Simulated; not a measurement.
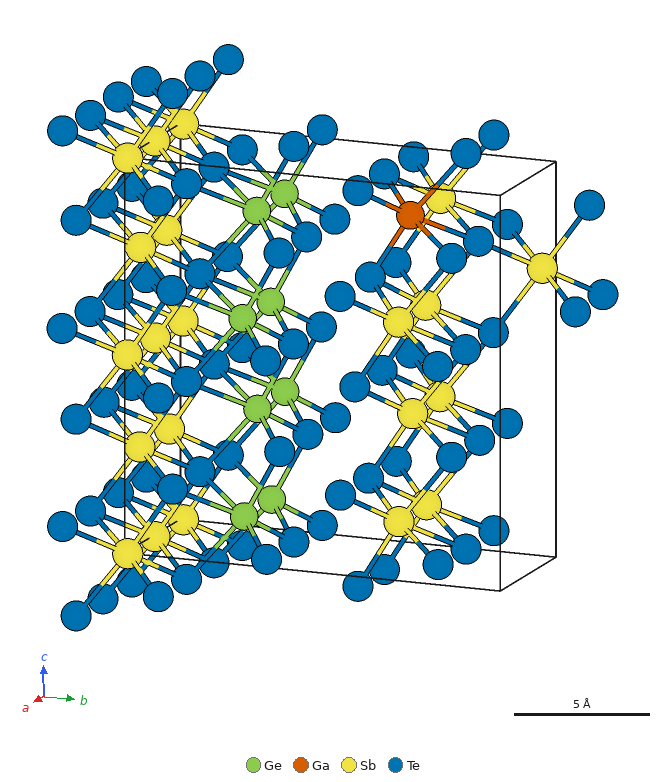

The structure (ball-and-stick view of the cell of the calculation, seen slightly off an axis; bonded neighbours outside the cell are drawn too). An atom can appear more than once, as a periodic image.

**Run report: GaGe8Sb15Te32, single-point calculation (part 1 of 3)**

GaGe8Sb15Te32 (defect cell, 56 atoms in the cell), computed with DFT PBE, scalar-relativistic, plane waves, PAW, spin-polarised.

The structure derives from a Materials Project entry.

### Input file
```yaml
crystal:
  lattice:
    - [8.61892, 0.0, -1.0e-06]
    - [-2.15473, -1.244034, -13.897081]
    - [0.0, 14.928408, -1.0e-06]
  atoms:
    - { symbol: Ge, position: [0.5712724657, 0.2879140739, 0.8554365827] }
    - { symbol: Ge, position: [0.3211630116, 0.2879168993, 0.6040775051] }
    - { symbol: Ge, position: [0.0717783525, 0.2893291259, 0.3560683517] }
    - { symbol: Ge, position: [0.8231299479, 0.2918484724, 0.10516051] }
    - { symbol: Ge, position: [0.0710017962, 0.2875548748, 0.8559603483] }
    - { symbol: Ge, position: [0.8207484416, 0.2873162461, 0.6055240716] }
    - { symbol: Ge, position: [0.5701336569, 0.289684621, 0.355142779] }
    - { symbol: Ge, position: [0.3205830571, 0.2908226289, 0.1048885448] }
    - { symbol: Ga, position: [0.677476617, 0.7129487071, 0.8944501546], spin: 0.2 }
    - { symbol: Sb, position: [0.4322770322, 0.7171594577, 0.6467350885] }
    - { symbol: Sb, position: [0.1811044113, 0.7176307087, 0.3940298621] }
    - { symbol: Sb, position: [0.9299193523, 0.7199452602, 0.1425749197] }
    - { symbol: Sb, position: [0.1796702048, 0.7192020332, 0.8953614751] }
    - { symbol: Sb, position: [0.9307027715, 0.7189847105, 0.6466993907] }
    - { symbol: Sb, position: [0.6811085036, 0.7194361356, 0.3941243719] }
    - { symbol: Sb, position: [0.4307858117, 0.7189558735, 0.1424079541] }
    - { symbol: Sb, position: [0.2495834685, 0.0005415337, 0.7516479732] }
    - { symbol: Sb, position: [0.0006003297, 0.0069269508, 0.5013155752] }
    - { symbol: Sb, position: [0.7516150557, 0.0031510166, 0.247073897] }
    - { symbol: Sb, position: [0.503394538, 0.0065386143, -0.0004327449] }
    - { symbol: Sb, position: [0.7510734621, 0.005505605, 0.7516966467] }
    - { symbol: Sb, position: [0.5037116717, 0.0080802967, 0.5015463156] }
    - { symbol: Sb, position: [0.2531544298, 0.0080938444, 0.2502540646] }
    - { symbol: Sb, position: [0.0033120919, 0.0084175386, -0.0006649702] }
    - { symbol: Te, position: [0.3441909834, 0.3870279797, 0.780041809] }
    - { symbol: Te, position: [0.0958688132, 0.3894253665, 0.5313079488] }
    - { symbol: Te, position: [0.8468352553, 0.3900166216, 0.2806969101] }
    - { symbol: Te, position: [0.5956524549, 0.3903422659, 0.0306225733] }
    - { symbol: Te, position: [0.8456976224, 0.388011922, 0.7822417708] }
    - { symbol: Te, position: [0.5954060257, 0.3891887292, 0.5311151611] }
    - { symbol: Te, position: [0.3447576059, 0.3903275895, 0.2813826745] }
    - { symbol: Te, position: [0.0974856959, 0.3920927999, 0.0300796777] }
    - { symbol: Te, position: [0.8935688164, 0.6052430341, 0.9649143281], spin: 0.2 }
    - { symbol: Te, position: [0.6516922472, 0.6022437626, 0.7254211103], spin: 0.2 }
    - { symbol: Te, position: [0.4021238713, 0.5967911224, 0.4680910148] }
    - { symbol: Te, position: [0.1502369504, 0.5969524572, 0.2163889759] }
    - { symbol: Te, position: [0.4085778944, 0.6037519984, 0.965716699], spin: 0.2 }
    - { symbol: Te, position: [0.150431868, 0.5959660312, 0.7186824349] }
    - { symbol: Te, position: [0.9007160103, 0.5979502987, 0.468957966] }
    - { symbol: Te, position: [0.6510543596, 0.5975137056, 0.2166326501] }
    - { symbol: Te, position: [0.4714588602, 0.8635063894, 0.8257166272] }
    - { symbol: Te, position: [0.2162574216, 0.8651516055, 0.5730976267] }
    - { symbol: Te, position: [0.9676795714, 0.8656691788, 0.3224779219] }
    - { symbol: Te, position: [0.7170865614, 0.8670217419, 0.0690037385] }
    - { symbol: Te, position: [0.9612649313, 0.8648402968, 0.8246812527] }
    - { symbol: Te, position: [0.7163189486, 0.8656781303, 0.5730779575] }
    - { symbol: Te, position: [0.4668393256, 0.8661095109, 0.3224525764] }
    - { symbol: Te, position: [0.2169457799, 0.8667410867, 0.0726905236] }
    - { symbol: Te, position: [0.7832798715, 0.1324047164, 0.9275658846] }
    - { symbol: Te, position: [0.5312616097, 0.1304928174, 0.6782288914] }
    - { symbol: Te, position: [0.282697515, 0.1319430577, 0.4284544355] }
    - { symbol: Te, position: [0.0339096783, 0.1324504313, 0.1770681146] }
    - { symbol: Te, position: [0.2833818246, 0.1313707478, 0.9264937492] }
    - { symbol: Te, position: [0.0326961725, 0.1298295019, 0.6789287166] }
    - { symbol: Te, position: [0.7831049077, 0.1322043808, 0.4275432919] }
    - { symbol: Te, position: [0.5344548557, 0.1313207194, 0.1782274601] }
magnetization:
  spin_polarized: true
basis:
  ecutwfc: 420
  fft_grid_basis: typed
kpoints:
  mp_grid: { grid: [2, 1, 1] }
hamiltonian:
  xc: pbe
  pseudopotentials: { kind: paw }
scf:
  occupations: { method: gaussian, width: 0.05 }
output:
  forces: true
  stress: false
  eigenvalues: true
  bader: true
  write_density: true
  volumetric_format: npy
  populations: true
```

Machine: 8 threads of Intel Xeon @ 2.50GHz (Skylake/Cascade Lake), 189 GiB of memory available, shared host.

Run as:
```bash
dft run input.yaml --threads 8 --pin off --max-ram 16384MiB --backend cpu --events-out ev --progress --plain --runs-dir out
```

### The program's output
```
Engine: dft, x86_64-unknown-linux-gnu
Pseudopotentials: kind: paw
Pseudopotential: Ge, paw, valence charge 14, recommended cutoff 420 eV (normal), Ge.paw
Pseudopotential: Ga, paw, valence charge 13, recommended cutoff 420 eV (normal), Ga.paw
Pseudopotential: Sb, paw, valence charge 15, recommended cutoff 420 eV (normal), Sb.paw
Pseudopotential: Te, paw, valence charge 16, recommended cutoff 420 eV (normal), Te.paw
Functional definition: PBE
  parameter kappa = 0.804
  parameter beta = 0.06672455060314922
  exchange = pbe_x(kappa = kappa, mu = beta*pi^2/3)
  correlation = pbe_c(beta = beta)
Crystal: 56 atoms, lattice volume = 1788.092 Å³
Basis set: ecut = 420 eV, 34933 PW (Γ), exchange–correlation on 120×192×200 points (8 copies of the dense FFT grid, shifted against one another)
Bands: 518, of which v1, the nominal top of the filled ones, is band 431 counted from 1 (430 counted from 0)
Symmetry: 1 space group operations
Space group: P1 (ITA 1), of the structure as read, at distance tolerance 1.2e-4 Å
Magnetic group: BNS 1.1 (UNI 1), of the structure as read, at distance tolerance 1.2e-4 Å
k-points: 2
Non-local potential: Ge, projectors of the file, l = 0: 2, l = 1: 2, l = 2: 3, l = 3: 1
Non-local potential: Ga, projectors of the file, l = 0: 2, l = 1: 2, l = 2: 3, l = 3: 1
Non-local potential: Sb, projectors of the file, l = 0: 2, l = 1: 2, l = 2: 2, l = 3: 2
Non-local potential: Te, projectors of the file, l = 0: 2, l = 1: 2, l = 2: 2, l = 3: 2
PAW form: soft (Blöchl's): semilocal exchange-correlation on the pseudo side does not see the compensation charge
PAW one-centre angular grid: Ge, 590 points (default); XC on 64 Gauss nodes
PAW one-centre angular grid: Ga, 590 points (default); XC on 64 Gauss nodes
PAW one-centre angular grid: Sb, 590 points (default); XC on 64 Gauss nodes
PAW one-centre angular grid: Te, 590 points (default); XC on 64 Gauss nodes
Initial density: superposition of atomic densities (chi_scale 0.1, normalization cell)
Starting moments: Σ|m| = 0.8 μB on 4 of 56 sites
Initial wavefunctions: pseudopotential atomic-orbital guess
Functional: x = pbe(κ = 0.804, μ = 0.2195149727645171), c = pbe(β = 0.06672455060314922)
iter 1 solved again at ethr=1.33e-3 eV; its pass at ethr=3.10e-3 eV (dr2=1.15e1 eV) is discarded
SCF iter   1: F=—  HF=-358776.380846 eV  |F-HF|=—  |Δ(HF+E_count)|=         —  Δρ=8.63e-3 (↑8.42e-3 ↓8.63e-3)  dr2=1.14e1  dr2_m=1.59e-1  M=0.000 μB ∫|m|=0.113 μB  β_m=0.30  ethr=1.33e-3  ⟨swp⟩=2.2  Hψ=10098  notcnv=0
preconditioner: auto → Resta (q_TF=auto, 2.416 Å⁻¹)  ε∞=4.4  [insulator: Δε(μ)=0.305 eV  Ē_g=8.465 eV  σ=0.050 eV  W_gap=1.00  n_scr=430 (ndim 8)  ℏωp=15.5 eV  f_vac=0.009  D(μ)=0.00/eV (n_scr^D=0)  ε∞_Penn≈4.4]
spin=Collinear: Resta preconditioning applied to the charge; magnetization (m = ρ↑ − ρ↓) channel mixes plain (no charge-response kernel on spin).
SCF iter   2: F=—  HF=-358775.231172 eV  |F-HF|=—  |Δ(HF+E_count)|=    1.15e0  Δρ=6.12e-3 (↑5.99e-3 ↓6.12e-3)  dr2=3.13e0  dr2_m=7.90e-2  M=0.000 μB ∫|m|=0.091 μB  β_m=0.30  ethr=1.32e-3  ⟨swp⟩=5.5  Hψ=2508  notcnv=0  defer=1
SCF iter   3: F=—  HF=-358774.885735 eV  |F-HF|=—  |Δ(HF+E_count)|=   3.45e-1  Δρ=3.79e-3 (↑3.68e-3 ↓3.79e-3)  dr2=8.52e-1  dr2_m=3.93e-2  M=0.000 μB ∫|m|=0.071 μB  β_m=0.30  ethr=3.63e-4  ⟨swp⟩=3.0  Hψ=2447  notcnv=0  defer=310
SCF iter   4: F=—  HF=-358774.873401 eV  |F-HF|=—  |Δ(HF+E_count)|=   1.23e-2  Δρ=1.70e-3 (↑1.61e-3 ↓1.70e-3)  dr2=1.31e-1  dr2_m=1.96e-2  M=0.000 μB ∫|m|=0.056 μB  β_m=0.30  ethr=9.88e-5  ⟨swp⟩=2.0  Hψ=2310  notcnv=0  defer=310
SCF iter   5: F=—  HF=-358774.882791 eV  |F-HF|=—  |Δ(HF+E_count)|=   9.39e-3  Δρ=8.44e-4 (↑8.38e-4 ↓8.44e-4)  dr2=1.03e-2  dr2_m=9.74e-3  M=0.000 μB ∫|m|=0.044 μB  β_m=0.30  ethr=1.52e-5  ⟨swp⟩=2.0  Hψ=3166  notcnv=0  defer=310
SCF iter   6: F=—  HF=-358774.886487 eV  |F-HF|=—  |Δ(HF+E_count)|=   3.70e-3  Δρ=5.79e-4 (↑5.77e-4 ↓5.79e-4)  dr2=3.35e-3  dr2_m=4.85e-3  M=0.000 μB ∫|m|=0.035 μB  β_m=0.30  ethr=1.20e-6  ⟨swp⟩=2.0  Hψ=2118  notcnv=0  defer=310
SCF iter   7: F=—  HF=-358774.888019 eV  |F-HF|=—  |Δ(HF+E_count)|=   1.53e-3  Δρ=3.95e-4 (↑3.92e-4 ↓3.95e-4)  dr2=7.52e-4  dr2_m=2.42e-3  M=0.000 μB ∫|m|=0.028 μB  β_m=0.30  ethr=3.89e-7  ⟨swp⟩=2.0  Hψ=3166  notcnv=0  defer=310
Mixer restart at iter 7: flushing history
spin-set hold released at iteration 7 (site moments contracting): the magnetisation degrees of freedom join the quasi-Newton model from the next iteration; the mixer history was flushed
SCF iter   8: F=—  HF=-358774.888436 eV  |F-HF|=—  |Δ(HF+E_count)|=   4.18e-4  Δρ=2.81e-4 (↑2.78e-4 ↓2.81e-4)  dr2=4.66e-4  dr2_m=1.21e-3  M=0.000 μB ∫|m|=0.022 μB  β_m=0.65  ethr=8.73e-8  ⟨swp⟩=1.8  Hψ=1806  notcnv=0  defer=310
SCF iter   9: F=—  HF=-358774.889181 eV  |F-HF|=—  |Δ(HF+E_count)|=   7.45e-4  Δρ=2.63e-5 (↑2.63e-5 ↓2.32e-5)  dr2=3.24e-4  dr2_m=9.84e-7  M=0.000 μB ∫|m|=0.006 μB  β_m=0.61  ethr=5.41e-8  ⟨swp⟩=2.0  Hψ=2386  notcnv=0  defer=310
SCF iter  10: F=—  HF=-358774.889189 eV  |F-HF|=—  |Δ(HF+E_count)|=   8.09e-6  Δρ=1.72e-5 (↑1.69e-5 ↓1.72e-5)  dr2=3.72e-5  dr2_m=9.28e-7  M=0.000 μB ∫|m|=0.004 μB  β_m=0.80  ethr=3.75e-8  ⟨swp⟩=2.0  Hψ=2063  notcnv=0  defer=310
SCF iter  11: F=—  HF=-358774.888964 eV  |F-HF|=—  |Δ(HF+E_count)|=   2.25e-4  Δρ=7.76e-6 (↑7.41e-6 ↓7.76e-6)  dr2=2.15e-5  dr2_m=5.78e-8  M=0.000 μB ∫|m|=0.001 μB  β_m=0.77  ethr=4.32e-9  ⟨swp⟩=2.0  Hψ=2676  notcnv=0  defer=310
SCF iter  12: F=—  HF=-358774.888970 eV  |F-HF|=—  |Δ(HF+E_count)|=   5.46e-6  Δρ=2.02e-6 (↑1.98e-6 ↓2.02e-6)  dr2=1.24e-6  dr2_m=1.88e-9  M=-0.000 μB ∫|m|=0.000 μB  β_m=0.74  ethr=2.49e-9  ⟨swp⟩=2.0  Hψ=2148  notcnv=0  defer=310
SCF iter  13: F=—  HF=-358774.888970 eV  |F-HF|=—  |Δ(HF+E_count)|=   5.40e-7  Δρ=8.08e-7 (↑8.04e-7 ↓8.08e-7)  dr2=3.78e-7  dr2_m=1.65e-9  M=-0.000 μB ∫|m|=0.000 μB  β_m=0.67  ethr=1.44e-10  ⟨swp⟩=2.0  Hψ=2386  notcnv=0  defer=310
SCF iter  14: F=—  HF=-358774.888970 eV  |F-HF|=—  |Δ(HF+E_count)|=   1.69e-8  Δρ=4.80e-7 (↑4.62e-7 ↓4.80e-7)  dr2=4.68e-8  dr2_m=1.20e-9  M=-0.000 μB ∫|m|=0.000 μB  β_m=0.72  ethr=1.16e-11  ⟨swp⟩=9.0  Hψ=9388  notcnv=0
SCF iter  15: F=-358774.888970 eV  HF=-358774.888970 eV  |F-HF|=5.94e-9  |Δ(HF+E_count)|=   1.87e-8  Δρ=2.47e-7 (↑2.47e-7 ↓2.40e-7)  dr2=7.18e-9  dr2_m=2.92e-10  M=-0.000 μB ∫|m|=0.000 μB  ethr=5.43e-12  ⟨swp⟩=2.5  Hψ=3814  notcnv=0
SCF 1 converged in 15 iterations: F = -358774.888970 eV  dr2 = 7.18e-9
  greatest PAW one-centre occupation: 0.998 electrons in one spin orbital (limit 2), on the Ge atom at site 5 (counted from 0), in its partial waves of l = 2
```

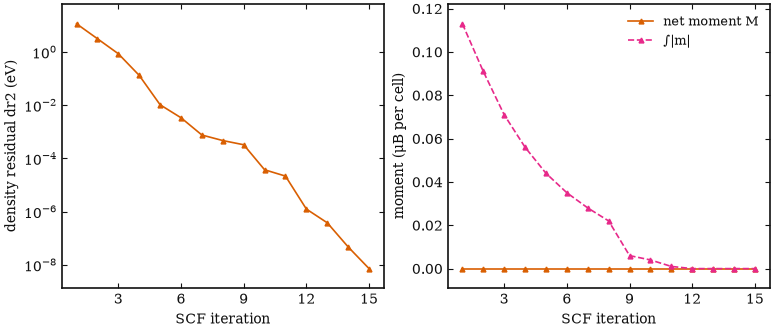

Convergence of the self-consistent field: density residual dr2 and magnetic moment against the SCF iteration. The residual falls at every step. The net moment stays at 0.0 μB per cell, and ∫|m| falls to zero.

```
WARN: the starting moments were not kept: the SCF closed with an absolute magnetisation of 8.4e-5 μB, where they sum to 0.8 μB in size (4 sites). That is at most 0.1 of that sum. Measured as dr2_m measures the in/out step, that magnetisation stands 7.1e-11 eV from none, at or under the dr2_threshold of 1.0e-7 eV: it is no larger than a step whose dr2_m would equal this threshold. The system may hold no moment; this SCF shows only that its start led to no more than that. To try another start: raise the starting moments (crystal.atoms[].spin, magnetization.per_species, magnetization.initial_magnetization, or on a non-collinear deck that types none of these the spinor_matrix: blocks that start its atoms; where the total moment is fixed, keep their sum and leave initial_magnetization as it is; typed ones take the place of any that the run laid by itself, positive ones on a crystal's lanthanoids without a Hubbard term where scf.initial_density.shell_occupations: [] is typed) or, if the notice of its spin-set hold's release reads "site moments contracting" or "site moments show no strong build", lengthen the hold (scf.mixing.spin_hold: { on: { confirm: 4 } }). Each may lead to a state that holds a moment. A second SCF, from the converged charge density, with the starting moments and any scf.initial_density.shell_occupations laid on it anew, would have followed, and was not run: the deck does not ask for one (magnetization.retry_lost_moments is false, the default). To let it run, set magnetization.retry_lost_moments: true and run the deck again, where that key's refused combinations let it; where memory then withholds it, that run's warning says so.
SCF converged after 15 iterations
Magnetization: -0.0000 μB (431.0000 up, 431.0000 down)
Absolute magnetization: 0.0001 μB (∫|ρ↑−ρ↓|, with the PAW one-centre terms)
Spin contamination: 0.0000 ħ² per cell (⟨S²⟩ above its minimum at these occupations)
Per-site moments (μB) at R_I (Å): [(1.6073297908048887e-7, 1.1694423611121194), (-2.734477916478175e-8, 1.1711260769123295), (7.68479755581181e-8, 1.1716752052045831), (2.778234926444542e-7, 1.1742135265104607), (1.3058012466041062e-7, 1.171962739356268), (1.2666797038274782e-8, 1.1788042155883207), (3.773356383677234e-8, 1.1756535601351232), (4.6742888147517764e-8, 1.1726675530839157), (-1.95431933227654e-6, 1.169198676715251), (1.7360618520909318e-6, 1.2278845372193754), (1.9827931639861318e-7, 1.2397631144220356), (1.7214543359973373e-6, 1.226649580679917), (3.3194964187854126e-6, 1.2257967527338174), (1.8257201140946634e-6, 1.2383199044978852), (-2.9805362981357047e-9, 1.2419809062081901), (1.6851439017046491e-6, 1.2228703116459652), (-3.3581798082292504e-8, 1.2576561709012244), (1.660334083092709e-7, 1.2484715228266887), (-6.001680353371917e-8, 1.2508609174372252), (2.414984718507678e-7, 1.2484775376620811), (3.9086122746419443e-7, 1.2503650893808071), (2.430674842503132e-7, 1.2424012830896674), (1.1803399394781379e-7, 1.2445724547586559), (2.407677193383007e-7, 1.2427267028777993), (3.811441655618463e-8, 1.171962739356268), (2.3334037622438883e-7, 1.1760413442702577), (3.592199221095549e-7, 1.1742135265104607), (3.5112628505805036e-7, 1.1726675530839157), (1.5180538150759564e-7, 1.1694423611121194), (-1.897863796132907e-8, 1.1711260769123295), (1.9151133572519374e-7, 1.1716752052045831), (4.302876905624572e-7, 1.1746345603265271), (-5.763778280940249e-6, 1.169198676715251), (-6.248511420950242e-6, 1.1709716849056462), (1.497208541213385e-7, 1.2419809062081901), (2.5181034339008605e-7, 1.2424032243350727), (-5.85299541681652e-6, 1.1724232209249823), (-2.0069544924345596e-7, 1.2400647174911739), (9.733740523620638e-8, 1.2397631144220356), (-4.005451722652299e-8, 1.241309648196421), (6.109182106278116e-7, 1.2910568531035103), (6.673815930941748e-7, 1.2897061062826793), (2.3165106268368394e-7, 1.3038409330179566), (3.782005312616599e-8, 1.2896032118419016), (5.692894328492723e-7, 1.2967584388288302), (5.319115530962884e-9, 1.3037071528033062), (2.7758097732442016e-7, 1.3023553678173114), (1.09609568475396e-9, 1.3033945948817736), (5.7786475741115085e-9, 1.2479264594206736), (4.886906484819757e-7, 1.2424012830896674), (3.9334624564126085e-7, 1.2532316547119102), (6.118637426295657e-8, 1.2510088590703972), (2.9717502523925525e-8, 1.2427267028777993), (5.9100904763309e-7, 1.2484715228266887), (1.510572293126322e-7, 1.247307064508326), (-4.042583503521987e-8, 1.2445724547586559)]
Free energy (F): -358774.888970 eV
Harris-Foulkes:  -358774.888970 eV  (|F-HF|=5.94e-9)
Internal energy: -358774.888966 eV  (E = F + TS)
E sigma→0 (E₀):  -358774.888968 eV
Entropy (-TS):   -0.000004 eV (-0.000 meV/atom)
Fermi energy:    8.522103 eV
--- Per-component energies (eV) ---
  E_band       = -12527.911307
  E_kinetic    = 9831.000695
  E_local      = -88170.601106  (includes V_loc(G=0)·N_el)
  E_nonlocal   = -776.344665
  E_hartree    = 47143.796998
  E_xc         = -6709.908876
  E_vxc        = -5323.421453  (∫ρ·V_xc dr)
  E_paw        = -235909.851971  (= ΣΔE_a)
  E_vpaw       = -22376.137053  (= ΣTr[D̂ρ^β])
  E_aug_tail   = -0.003413  (compensation charges beyond the density's cutoff)
  E_ewald      = -84182.976629
  E_smearing   = -0.000004  (= −TS)
  E_closure    = 0.000000  (closes the sum)
  Σ components = -358774.888970   (vs F -358774.888970, Δ=0.00e0)
```

Time and hardware: the run behind this (56 atoms in its input) needed 4.8 min on 8 threads of Intel Xeon at 2.5 GHz (Skylake/Cascade Lake). The machine was shared, and the program was a development build.
